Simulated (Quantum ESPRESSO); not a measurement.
## TlCl (Pm-3m): from Born charge to LO-TO splitting

Aim: work out the LO frequency and the static dielectric constant of TlCl (Pm-3m) from one linear-response run, then check them.

Calculated with Quantum ESPRESSO 7.5; DFT LDA, scalar-relativistic, plane waves, PseudoDojo norm-conserving pseudopotentials.

The database entry behind the starting cell differs from later determinations by our own check (0.1 to 0.3 % short, probably kX units), so it need not match the best structure at ambient conditions.

## (1) The relaxed structure

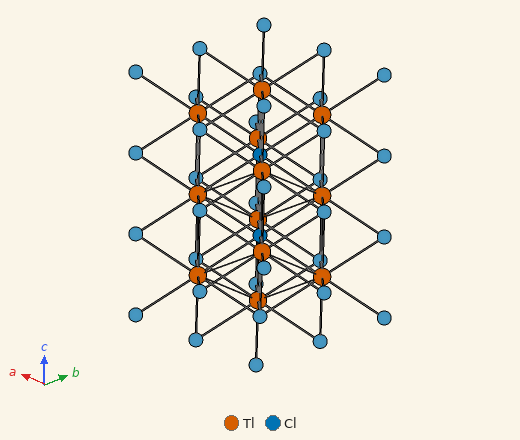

The starting structure, seen from a free direction (thallium orange, chlorine blue). 1×1×2 cells are drawn. Some periodic images of atoms are drawn too.

Coordinates:

```xyz
2
Lattice="3.6930 0.0000 0.0000 0.0000 3.6930 0.0000 0.0000 0.0000 3.6930" Properties=species:S:1:pos:R:3 pbc="T T T"
Tl    0.0000    0.0000    0.0000
Cl    1.8465    1.8465    1.8465
```

This is the cell after its relaxation at this level of theory, not the database cell from which that began.

## (2) What the response run gave

A linear-response run on the relaxed cell, with the response to an electric field; only its zone-centre results are used. Cutoff 62 Ry, k mesh 6×6×6.

The log of the run:

```text
[banners, grids, parts of the stress and lines that vanish by symmetry left out]
Program PHONON v.7.5
     Reading xml data from directory:

[...]
Exchange-correlation= PW
                           (   1   4   0   0   0   0   0)
[...]
kinetic-energy cut-off    =      62.0000  Ry
     charge density cut-off    =     248.0000  Ry
     convergence threshold     =      1.0E-18
[...]
Exchange-correlation= PW
                           (   1   4   0   0   0   0   0)
[...]
q = (   0.0000000   0.0000000   0.0000000 )
     49 Sym.Ops. (with q -> -q+G )
     G cutoff =  305.9549  (  22335 G-vectors)     FFT grid: ( 36, 36, 36)
     number of k points=    20
[...]
Mode symmetry, O_h (m-3m)  point group:
[...]
Dielectric constant
[...]
End of electric fields calculation
          Dielectric constant in cartesian axis
          (       6.673642240       0.000000000       0.000000000 )
          (       0.000000000       6.673642240       0.000000000 )
          (       0.000000000       0.000000000       6.673642240 )
          Effective charges (d Force / dE) in cartesian axis without acoustic sum rule applied (asr)
           atom    1  Tl    Mean Z*:        2.13005
      Ex  (        2.13005        0.00000        0.00000 )
      Ey  (        0.00000        2.13005        0.00000 )
      Ez  (        0.00000        0.00000        2.13005 )
           atom    2  Cl    Mean Z*:       -2.15598
      Ex  (       -2.15598        0.00000        0.00000 )
      Ey  (        0.00000       -2.15598        0.00000 )
      Ez  (        0.00000        0.00000       -2.15598 )
          Effective charges Sum: Mean:       -0.02594
[...]
Effective charges (d Force / dE) in cartesian axis with asr applied:
           atom    1  Tl    Mean Z*:        2.14301
[...]
atom    2  Cl    Mean Z*:       -2.14301
[...]
Representation #   1 modes #   1   2   3
[...]
End of self-consistent calculation
     Convergence has been achieved
     Representation #   2 modes #   4   5   6
[...]
End of self-consistent calculation
     Convergence has been achieved
[...]
Dielectric constant in cartesian axis
          (       6.673642240       0.000000000       0.000000000 )
          (       0.000000000       6.673642240       0.000000000 )
          (       0.000000000       0.000000000       6.673642240 )
          Effective charges (d Force / dE) in cartesian axis without acoustic sum rule applied (asr)
           atom    1  Tl    Mean Z*:        2.13005
      Ex  (        2.13005        0.00000        0.00000 )
      Ey  (        0.00000        2.13005        0.00000 )
      Ez  (        0.00000        0.00000        2.13005 )
           atom    2  Cl    Mean Z*:       -2.15598
      Ex  (       -2.15598        0.00000        0.00000 )
      Ey  (        0.00000       -2.15598        0.00000 )
      Ez  (        0.00000        0.00000       -2.15598 )
          Effective charges Sum: Mean:       -0.02594
[...]
Effective charges (d Force / dE) in cartesian axis with asr applied:
           atom    1  Tl    Mean Z*:        2.14301
[...]
atom    2  Cl    Mean Z*:       -2.14301
[...]
q = (    0.000000000   0.000000000   0.000000000 )
[...]
freq (    1) =      -0.022355 [THz] =      -0.745678 [cm-1]
     freq (    2) =      -0.022355 [THz] =      -0.745678 [cm-1]
     freq (    3) =      -0.022355 [THz] =      -0.745678 [cm-1]
     freq (    4) =       1.944021 [THz] =      64.845571 [cm-1]
     freq (    5) =       1.944021 [THz] =      64.845571 [cm-1]
     freq (    6) =       1.944021 [THz] =      64.845571 [cm-1]
[...]
Mode symmetry, O_h (m-3m)  point group:
     freq (   1-   3) =         -0.7  [cm-1]   --> T_1u G_15  G_4- I
     freq (   4-   6) =         64.8  [cm-1]   --> T_1u G_15  G_4- I

   JOB DONE.
```

```csv
quantity,value
cell volume Ω (Å³),50.368
mass of Tl (u),204.380
mass of Cl (u),35.450
"Born charge of Tl, raw (e)",2.130
"Born charge of Cl, raw (e)",-2.156
ε∞,6.674
ω(TO) after the sum rule (cm⁻¹),64.9
```

## (3) The calculation

The charges must sum to zero over the cell; taking off their mean, -0.013 e, leaves Z* = 2.143 e on Tl. In the polar mode Tl moves against Cl, so the reduced mass is μ = 204.38 × 35.45 / 239.83 = 30.210 u.

A longitudinal wave builds up a field that adds to the restoring force: ω(LO)² = ω(TO)² + 4π Z*² / (μ Ω ε∞), in Hartree atomic units. With μ = 55069 electron masses and Ω = 339.90 bohr³ the second term is 4.6201e-07 Ha², or 22255 cm⁻² (1 Ha = 219474.6 cm⁻¹).

So ω(LO) = √(4207 + 22255) = 162.7 cm⁻¹, and by the Lyddane-Sachs-Teller relation ε₀ = ε∞ (ω(LO)/ω(TO))² = 41.98.

## (4) Check against the program

The analysis program adds the same non-analytic term to the full matrix, here for q along (1 0 0).

The log of the run:

```text
[banner, memory and clock lines left out]
Program DYNMAT v.7.5

     Reading Dynamical Matrix from file g.dyn
     ...Force constants read
     ...epsilon and Z* read

     Polarizability (A^3 units)
     multiply by 0.345875 for Clausius-Mossotti correction
        22.740687    0.000000    0.000000
         0.000000   22.740687    0.000000
         0.000000    0.000000   22.740687

     IR activities are in (D/A)^2/amu units

# mode   [cm-1]    [THz]      IR
    1     -0.00   -0.0000    0.0000
    2     -0.00   -0.0000    0.0000
    3      0.00    0.0000    0.0000
    4     64.86    1.9445    3.5073
    5     64.86    1.9445    3.5073
    6    162.67    4.8767    3.5073
```

ε₀ comes from the program's run without a direction of q.

```csv
quantity,by hand,program
ω(LO) (cm⁻¹),162.7,162.7
ε₀,41.98,41.98
```

## (5) Results

```
TO mode                    : 64.86 cm⁻¹
LO mode                    : 162.7 cm⁻¹
static dielectric constant : 41.98
```

In words: The LO mode of TlCl (Pm-3m) lies at 163 cm⁻¹, 98 cm⁻¹ above the TO mode; the formula meets the program within 0.1 cm⁻¹, as it must for a cubic crystal with one polar mode. ω(LO)² − ω(TO)² goes with Z*²/ε∞: an error of 5 % in ε∞ would move the LO mode by 3.3 cm⁻¹, and semilocal functionals tend to overestimate ε∞. The raw charges miss their sum by 0.026 e, a sign that the k mesh is short for the field response, so ε∞ may be some per cent too high. These are harmonic values at zero temperature, at the volume of this functional, for the structure held cubic; stability elsewhere in the zone is no part of this calculation.

Wall times in the study that this comes from, which may hold more runs than are used here (LDA, TlCl, 2 atoms, k-mesh 6×6×6, cutoff 62 Ry), on shared hosts:

| program | run | hardware | runs | wall time |
| --- | --- | --- | --- | --- |
| Quantum ESPRESSO's pw.x | SCF | 4 MPI ranks of Intel Xeon at 2.70GHz | 1 | 4.1 s |
| Quantum ESPRESSO's ph.x | phonons by linear response | 4 MPI ranks of Intel Xeon at 2.70GHz | 1 | 54 s |
| Quantum ESPRESSO's dynmat.x | zone-centre modes, IR and Raman | 1 thread of Intel Xeon at 2.70GHz | 2 | 0.66 to 0.69 s each |

Each time is that of one step. Some steps read the files of earlier runs, which need not all be listed here.

[Host names and launcher messages were left out of these logs when they were recorded.]

[Logs are printed without paths, hosts, clocks, repeated set-up lines and the standing remarks that a program may print on its own settings, such as how far it seeks lower states.]

[Hosts, paths, dates, database ids (printed as entryN), source tags and the programs' standing remarks are cut or masked in the printed files.]
